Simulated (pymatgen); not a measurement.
# Diffraction lines of YSb

YSb is cubic, space group Fm3̄m (No. 225). What is shown is a simulation from the crystal structure: neutrons of 1 Å, from 1° to 75°, kinematic theory, the atoms at rest. Lines under 0.5 % of the strongest are left out.

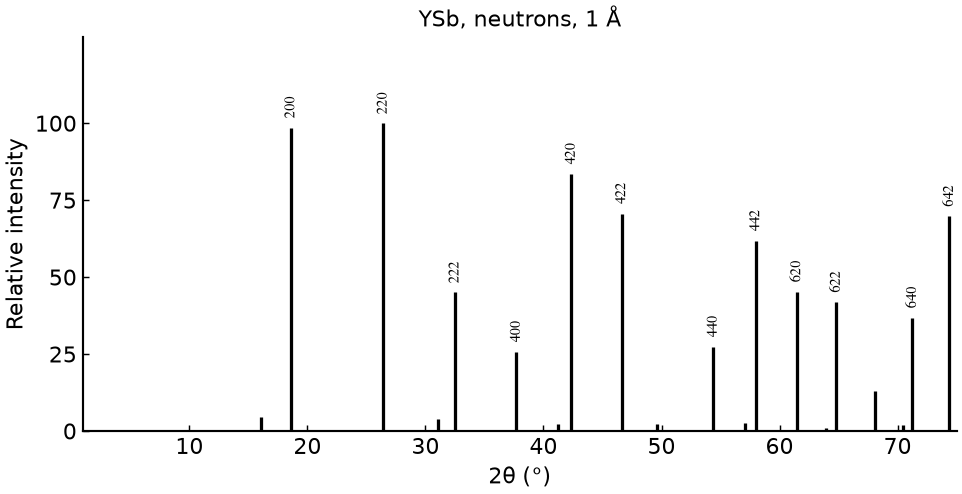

## Read from the plot

1. Which spacing of lattice planes gives the strongest line?
2. Where would the line at 71.25° stand with neutrons of 1.54 Å?
3. The line at 71.25° is (640). How long is the edge of the cubic cell?

## Answers

1. d = λ / (2 sin θ) = 1.0000 / (2 × sin 13.205°) = 2.189 Å; the planes are (220).
2. The spacing stays at 0.858 Å, so sin θ = 1.54 / (2 × 0.858) = 0.8974 and 2θ = 127.5°.
3. a = d√52 = 0.858 × 7.211 = 6.19 Å.

Cost of the run (pymatgen, neutron powder pattern, YSb): 1.9 s of wall time on 1 thread of Arm Neoverse V1, shared host.
